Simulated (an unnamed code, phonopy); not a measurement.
# Quasi-harmonic thermodynamics of K (Im-3m), part 2 of 3

Aim: the lattice, expansion, heat capacity and bulk modulus of K as it warms.

Measurements to reproduce:
- heat capacity C_P per formula unit 29.4 J/mol/K near room temperature (given in “High-Throughput Prediction of Finite-Temperature Properties using the Quasi-Harmonic Approximation”, 2016, arXiv:1603.06924)

unnamed code; DFT PBEsol, scalar-relativistic, plane waves, PAW.

So far. Step 4 (Tight relaxation): The residual pressure is -9.5e-6 GPa, small enough for phonons. Step 5 (Relaxing at another setting): The residual pressure is -1.7e-5 GPa, small enough for phonons. The relaxed cell has a = 5.215 Å (conventional setting).

The database entry behind the starting cell lists a temperature near 5 K, so it need not match the best structure at ambient conditions.

## Step 6: The quasi-harmonic study, cutoff 550 eV, k-mesh 12×12×12

The study relaxes the crystal at several strains, solves the phonons on some of them and minimises the free energy at each temperature (static energy, vibrations, the electrons in a metal, and PV under a set pressure); the q-mesh sets how far the force constants reach.

Input file input.yaml:

```yaml
crystal:
  lattice:
    - [-2.607429736, 2.607429736, 2.607429736]
    - [2.607429736, -2.607429736, 2.607429736]
    - [2.607429736, 2.607429736, -2.607429736]
  atoms:
    - { symbol: K, position: [0.0, 0.0, 0.0] }
kpoints:
  mp_grid: { grid: [12, 12, 12] }
hamiltonian:
  xc: pbesol
scf:
  occupations: { method: methfessel_paxton, width: 0.2 }
  lower_state_search: "off"
output:
  eigenvalues: true
basis:
  ecutwfc: 550.0
phonons:
  method: dfpt
  qmesh: [4, 4, 4]
  temperatures: { t_max: 300.0, t_step: 25 }
  thermal_expansion: {}
```

Launch:

```console
$ dft run input.yaml --threads 4 --pin off --max-ram 16384MiB --backend cpu --events-out ev --progress --plain --runs-dir out
```

Numbers of over 12 decimals in the logs are rounded to 6 here.

What it wrote:

```text
[...]
Crystal: 1 atoms, lattice volume = 70.908 Å³
Basis set: ecut = 550 eV, 2093 PW (Γ), exchange–correlation on 72×72×72 points (8 copies of the dense FFT grid, shifted against one another)
Bands: 9, of which v1, the nominal top of the filled ones, is band 5 counted from 1 (4 counted from 0)
Symmetry: 48 space group operations
[...]
k-points: 72 of 1728
[...]
SCF iter   1: F=—  HF=-1516.027895 eV  |F-HF|=—  |Δ(HF+E_count)|=         —  Δρ=1.25e-3  dr2=6.07e-4  ethr=1.77e-3  ⟨swp⟩=5.1  Hψ=4616  notcnv=0
[...]
SCF iter   8: F=-1516.027476 eV  HF=-1516.027476 eV  |F-HF|=1.14e-12  |Δ(HF+E_count)|=  1.96e-11  S|Δr|=    0.00e0  Δρ=4.14e-8  dr2=1.74e-12  ethr=1.00e-12  ⟨swp⟩=5.1  Hψ=2199  notcnv=0
SCF 1 converged in 8 iterations: F = -1516.027476 eV  dr2 = 1.74e-12
[...]
relax step   1: F+E_penalty+E_count = -1516.02747579 eV  Δ(F+E_penalty+E_count) = +0.000e0 eV  max|allowed force component| = 0.000e0 eV/Å  Δτ_max = 0.0000 Å  (8 SCF iters, accepted)
SCF converged after 8 iterations
[...]
Free energy (F): -1516.027476 eV
[...]
Internal energy: -1516.026223 eV  (E = F + TS)
E sigma→0 (E₀):  -1516.027162 eV
Entropy (-TS):   -0.001253 eV (-1.253 meV/atom)
Fermi energy:    1.851182 eV
[...]
--- Stress (GPa, compression-positive) ---
       -0.000017      -0.000000       0.000000
       -0.000000      -0.000017      -0.000000
       -0.000000       0.000000      -0.000017
  P = ⅓ Tr σ = -0.0000 GPa (-0.000 kbar)
--- Band table (eV; the first three rows and the last of 72) ---
[...]
── thermal expansion: 3 new cells, 3 in all ──
thermal expansion: relaxation of cell 2
thermal expansion: relaxation of cell 3
── thermal expansion: 2 new cells, 5 in all ──
thermal expansion: relaxation of cell 4
thermal expansion: electrons of cell 4
thermal expansion: phonons of cell 4
thermal expansion: relaxation of cell 5
thermal expansion: electrons of cell 1
thermal expansion: electrons of cell 2
thermal expansion: electrons of cell 3
thermal expansion: electrons of cell 5
thermal expansion: phonons of cell 5
── thermal expansion: 7 new cells, 12 in all ──
thermal expansion: relaxation of cell 6
thermal expansion: relaxation of cell 7
thermal expansion: relaxation of cell 8
thermal expansion: relaxation of cell 9
thermal expansion: relaxation of cell 10
thermal expansion: relaxation of cell 11
thermal expansion: relaxation of cell 12
thermal expansion: electrons of cell 6
thermal expansion: electrons of cell 7
thermal expansion: electrons of cell 8
thermal expansion: electrons of cell 9
thermal expansion: electrons of cell 10
thermal expansion: electrons of cell 11
thermal expansion: electrons of cell 12
thermal expansion: phonons of cell 6
thermal expansion: phonons of cell 7
thermal expansion: phonons of cell 8
thermal expansion: phonons of cell 9
--- Relaxed structure (1 steps of the walk, 1 accepted, 0 SCFs on fresh bases) ---
  F+E_penalty+E_count = -1516.02747579 eV   max|allowed force component| = 0.000e0 eV/Å
  atoms:
    - { symbol: K, position: [0.0, 0.0, 0.0] }
--- Thermal expansion: 12 cells in 3 rounds, 0 GPa ---
  no lower state was looked for at cell 4: scf.lower_state_search: off
  without vibrations: a 4.51617, b 4.51617, c 4.51617 Å, V 70.9071 Å³, B 3.73 GPa
  at 0 K: a 4.52724, b 4.52724, c 4.52724 Å, V 71.4298 Å³, B 3.66 GPa
  zero-point expansion: a +0.245, b +0.245, c +0.245, V +0.737 %
      T/K        a/Å        b/Å        c/Å       V/Å³ | expansion of a, b, c, V (1e-6/K)   | that of V in the mean from 25 °C | C_P, C_V (J/mol K of the cell) | B_T, B_S (GPa)
     0.00    4.52724    4.52724    4.52724    71.4298 |    0.00    0.00    0.00    0.00 |  193.39 |     0.000     0.000 |     3.66     3.66
    50.00    4.53403    4.53403    4.53403    71.7517 |   55.24   55.24   55.24  165.73 |  215.24 |    20.961    20.749 |     3.57     3.61
   100.00    4.54816    4.54816    4.54816    72.4246 |   66.76   66.76   66.76  200.27 |  224.76 |    24.552    23.951 |     3.43     3.52
   150.00    4.56400    4.56400    4.56400    73.1839 |   72.02   72.02   72.02  216.07 |  233.00 |    25.711    24.697 |     3.28     3.42
   200.00    4.58099    4.58099    4.58099    74.0043 |   76.61   76.61   76.61  229.84 |  241.42 |    26.498    25.024 |     3.13     3.32
   250.00    4.59912    4.59912    4.59912    74.8864 |   81.44   81.44   81.44  244.33 |  250.45 |    27.226    25.226 |     2.97     3.21
   298.15    4.61776    4.61776    4.61776    75.8004 |   86.65   86.65   86.65  259.95 |       - |    27.962    25.375 |     2.81     3.10
   300.00    4.61850    4.61850    4.61850    75.8369 |   86.86   86.86   86.86  260.59 |  260.33 |    27.992    25.380 |     2.81     3.10
  the static fit leaves 0.000 meV an atom of the energies and, of the stresses, 0.000 GPa of each cell's largest along a strain (root mean squares over the cells), whose Pulay part it has at -0.000 GPa
  vibrations' free energy: its fit leaves 0.0000 meV an atom at the most
  the electrons' free energy at temperature is in it; its fit leaves 0.0000 meV an atom at the most
  free energies summed between the sampled wave vectors
  estimated error of the fitted expansion in any direction: up to 0.100e-6/K, at 300 K (an estimate, not a bound: it was exceeded on models of known expansion)
  by sums over the sampled wave vectors an expansion of the volume parts by up to 0.93e-6/K
  by a static energy of one degree less an expansion of the volume parts by up to 0.28e-6/K
```

It took 21 min on 4 threads of Arm Neoverse V1, shared host; peak memory 3.3 GiB.

This step gave:

| Quantity | Value |
| --- | --- |
| volume expansion coefficient at 298 K | 259.9 1e-6/K |
| C_P at 298 K | 27.96 J/mol-atom/K |
| entropy at 298 K | 64.50 J/mol-atom/K |
| isothermal bulk modulus at 298 K | 2.813 GPa |
| Grüneisen parameter at 298 K | 1.316 |
| volume at 298 K | 75.8 Å³/atom |
| principal linear expansion coefficients at 298 K | 86.65, 86.65, 86.65 1e-6/K |

Strained cells of the study; zero-point energy where phonons were solved; the pressures are stresses at a fixed cutoff and can carry an offset from the finite basis. Expansion cells, by row:

| cell | \|a\| (Å) | \|b\| (Å) | \|c\| (Å) | V (Å³/atom) | E - E_lowest (meV/atom) | pressure, compression positive (GPa) | gap (eV) | zero-point energy (meV/atom) |
| --- | --- | --- | --- | --- | --- | --- | --- | --- |
| 1 | 4.516 | 4.516 | 4.516 | 70.91 | 0 | 0 | - | - |
| 2 | 4.552 | 4.552 | 4.552 | 72.62 | 0.465 | -0.085 | - | - |
| 3 | 4.48 | 4.48 | 4.48 | 69.23 | 0.478 | 0.093 | - | - |
| 4 | 4.516 | 4.516 | 4.516 | 70.92 | 0 | -0.001 | - | 9.575 |
| 5 | 4.539 | 4.539 | 4.539 | 71.99 | 0.187 | -0.055 | - | 9.395 |
| 6 | 4.569 | 4.569 | 4.569 | 73.43 | 0.988 | -0.122 | - | 9.157 |
| 7 | 4.596 | 4.596 | 4.596 | 74.72 | 2.194 | -0.177 | - | 8.949 |
| 8 | 4.622 | 4.622 | 4.622 | 76.03 | 3.855 | -0.228 | - | 8.741 |
| 9 | 4.649 | 4.649 | 4.649 | 77.37 | 5.958 | -0.276 | - | 8.534 |
| 10 | 4.472 | 4.472 | 4.472 | 68.83 | 0.743 | 0.117 | - | - |
| 11 | 4.494 | 4.494 | 4.494 | 69.87 | 0.182 | 0.057 | - | - |
| 12 | 4.687 | 4.687 | 4.687 | 79.24 | 9.54 | -0.336 | - | - |

Quasi-harmonic; a, b, c are the run's own cell vectors. Expansion, by row:

| T (K) | a (Å) | b (Å) | c (Å) | alpha (deg) | beta (deg) | gamma (deg) | cell volume (Å³/cell) | alpha_a (1e-6/K) | alpha_b (1e-6/K) | alpha_c (1e-6/K) | alpha_V (1e-6/K) | C_P (J/mol-atom/K) | C_V (J/mol-atom/K) | S (J/mol-atom/K) | B_T (GPa) | B_S (GPa) | Grueneisen | extrapolation | fit error (1e-6/K) |
| --- | --- | --- | --- | --- | --- | --- | --- | --- | --- | --- | --- | --- | --- | --- | --- | --- | --- | --- | --- |
| 0 | 4.527 | 4.527 | 4.527 | 109.5 | 109.5 | 109.5 | 71.43 | 0 | 0 | 0 | 0 | 0 | 0 | 0 | 3.66 | 3.66 | - | 0 | 0 |
| 25 | 4.529 | 4.529 | 4.529 | 109.5 | 109.5 | 109.5 | 71.5 | 33.73 | 33.73 | 33.73 | 101.2 | 13.14 | 13.1 | 7.918 | 3.63 | 3.65 | 1.209 | 0 | 0.01 |
| 50 | 4.534 | 4.534 | 4.534 | 109.5 | 109.5 | 109.5 | 71.75 | 55.24 | 55.24 | 55.24 | 165.7 | 20.96 | 20.75 | 19.99 | 3.57 | 3.61 | 1.233 | 0 | 0.02 |
| 75 | 4.541 | 4.541 | 4.541 | 109.5 | 109.5 | 109.5 | 72.07 | 62.79 | 62.79 | 62.79 | 188.4 | 23.44 | 23.03 | 29.04 | 3.5 | 3.57 | 1.244 | 0 | 0.03 |
| 100 | 4.548 | 4.548 | 4.548 | 109.5 | 109.5 | 109.5 | 72.42 | 66.76 | 66.76 | 66.76 | 200.3 | 24.55 | 23.95 | 35.95 | 3.43 | 3.52 | 1.252 | 0 | 0.03 |
| 125 | 4.556 | 4.556 | 4.556 | 109.5 | 109.5 | 109.5 | 72.8 | 69.6 | 69.6 | 69.6 | 208.8 | 25.22 | 24.42 | 41.5 | 3.36 | 3.47 | 1.259 | 0 | 0.03 |
| 150 | 4.564 | 4.564 | 4.564 | 109.5 | 109.5 | 109.5 | 73.18 | 72.02 | 72.02 | 72.02 | 216.1 | 25.71 | 24.7 | 46.15 | 3.28 | 3.42 | 1.267 | 0 | 0.03 |
| 175 | 4.572 | 4.572 | 4.572 | 109.5 | 109.5 | 109.5 | 73.59 | 74.32 | 74.32 | 74.32 | 223 | 26.12 | 24.89 | 50.14 | 3.21 | 3.37 | 1.274 | 0 | 0.05 |
| 200 | 4.581 | 4.581 | 4.581 | 109.5 | 109.5 | 109.5 | 74 | 76.61 | 76.61 | 76.61 | 229.8 | 26.5 | 25.02 | 53.65 | 3.13 | 3.32 | 1.282 | 0 | 0.06 |
| 225 | 4.59 | 4.59 | 4.59 | 109.5 | 109.5 | 109.5 | 74.44 | 78.97 | 78.97 | 78.97 | 236.9 | 26.86 | 25.13 | 56.8 | 3.05 | 3.26 | 1.29 | 0 | 0.08 |
| 250 | 4.599 | 4.599 | 4.599 | 109.5 | 109.5 | 109.5 | 74.89 | 81.44 | 81.44 | 81.44 | 244.3 | 27.23 | 25.23 | 59.64 | 2.97 | 3.21 | 1.298 | 0 | 0.08 |
| 275 | 4.609 | 4.609 | 4.609 | 109.5 | 109.5 | 109.5 | 75.35 | 84.06 | 84.06 | 84.06 | 252.2 | 27.6 | 25.31 | 62.26 | 2.89 | 3.15 | 1.307 | 0 | 0.07 |
| 298.1 | 4.618 | 4.618 | 4.618 | 109.5 | 109.5 | 109.5 | 75.8 | 86.65 | 86.65 | 86.65 | 259.9 | 27.96 | 25.38 | 64.5 | 2.81 | 3.1 | 1.316 | 0 | 0.09 |
| 300 | 4.619 | 4.619 | 4.619 | 109.5 | 109.5 | 109.5 | 75.84 | 86.86 | 86.86 | 86.86 | 260.6 | 27.99 | 25.38 | 64.67 | 2.81 | 3.1 | 1.316 | 0 | 0.1 |

The expansion coefficient by temperature; values in 1e-6/K:

| temperature (K) | volume | principal 1 |
| --- | --- | --- |
| 0 | 0 | 0 |
| 25 | 101 | 33.7 |
| 50 | 166 | 55.2 |
| 75 | 188 | 62.8 |
| 100 | 200 | 66.8 |
| 125 | 209 | 69.6 |
| 150 | 216 | 72.0 |
| 175 | 223 | 74.3 |
| 200 | 230 | 76.6 |
| 225 | 237 | 79.0 |
| 250 | 244 | 81.4 |
| 275 | 252 | 84.1 |
| 298 | 260 | 86.7 |
| 300 | 261 | 86.9 |

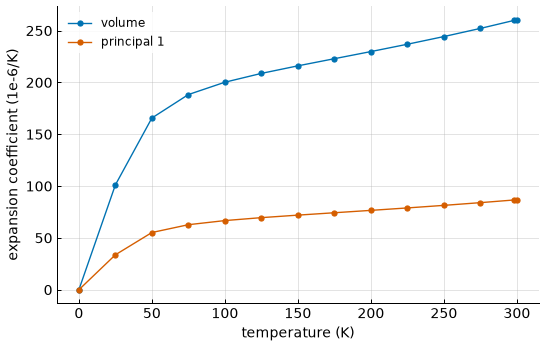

Expansion coefficient, plotted against temperature.

At 298 K the volume expansion is 260 × 10⁻⁶/K and B_T is 2.81 GPa.

## Step 7: Free-energy fit

This step: DFT PBEsol, scalar-relativistic, plane waves, PAW (phonopy 4.10.0).

Energy (each curve on its own zero) against volume; values in meV/atom:

| volume (Å³/atom) | static | F at 0 K | F at 300 K |
| --- | --- | --- | --- |
| 70.92 | 0 | 0.52 | 4.31 |
| 71.99 | 0.19 | 0.52 | 3.05 |
| 73.43 | 0.99 | 1.09 | 1.88 |
| 74.72 | 2.19 | 2.08 | 1.32 |
| 76.03 | 3.86 | 3.54 | 1.18 |
| 77.37 | 5.96 | 5.43 | 1.44 |

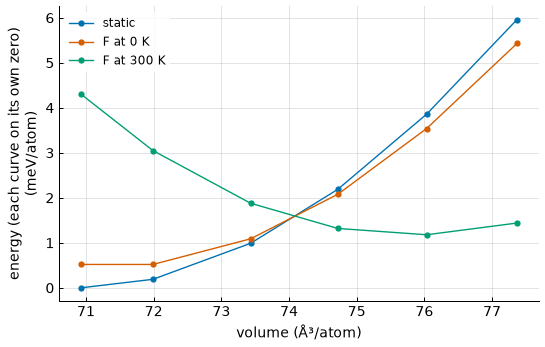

Energy (each curve on its own zero) against volume.

Phonopy-qha, vinet fit of F(V) at each temperature. Qha vinet, by row:

| T (K) | fitted volume (Å³/atom) | alpha_V (1e-6/K) | B_T (GPa) | C_P (J/mol-atom/K) | Grueneisen |
| --- | --- | --- | --- | --- | --- |
| 75 | 72.07 | 186.7 | 3.5 | 23.69 | 1.241 |
| 100 | 72.42 | 199.8 | 3.43 | 24.74 | 1.258 |
| 125 | 72.8 | 208.6 | 3.36 | 25.36 | 1.27 |
| 150 | 73.18 | 216 | 3.29 | 25.81 | 1.281 |
| 175 | 73.59 | 222.9 | 3.21 | 26.2 | 1.291 |
| 200 | 74 | 229.9 | 3.13 | 26.56 | 1.301 |
| 225 | 74.44 | 237 | 3.05 | 26.91 | 1.312 |
| 250 | 74.89 | 244.4 | 2.97 | 27.27 | 1.323 |
| 275 | 75.35 | 252.3 | 2.89 | 27.63 | 1.335 |

Volume expansion coefficient against temperature; values in 1e-6/K:

| temperature (K) | phonopy-qha, Vinet | unnamed code's own study |
| --- | --- | --- |
| 75.0 | 187 | 188 |
| 100.0 | 200 | 200 |
| 125.0 | 209 | 209 |
| 150.0 | 216 | 216 |
| 175.0 | 223 | 223 |
| 200.0 | 230 | 230 |
| 225.0 | 237 | 237 |
| 250.0 | 244 | 244 |
| 275.0 | 252 | 252 |

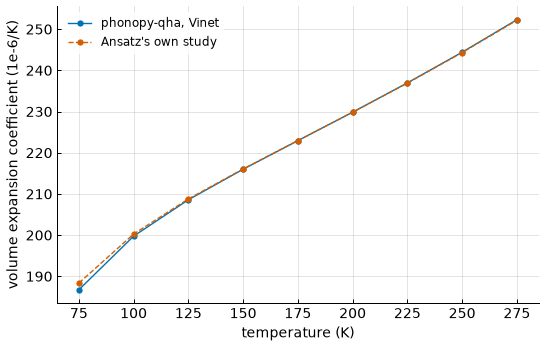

Volume expansion coefficient, plotted against temperature.

(Part 2 of 3 ends here.)

[Logs are printed without paths, hosts, clocks, repeated set-up lines and the standing remarks that a program may print on its own settings, such as how far it seeks lower states.]

[Hosts, paths, dates, database ids (printed as entryN), source tags and the programs' standing remarks are cut or masked in the printed files.]

[A step with changed settings may run another functional than the one named; its input shows which.]
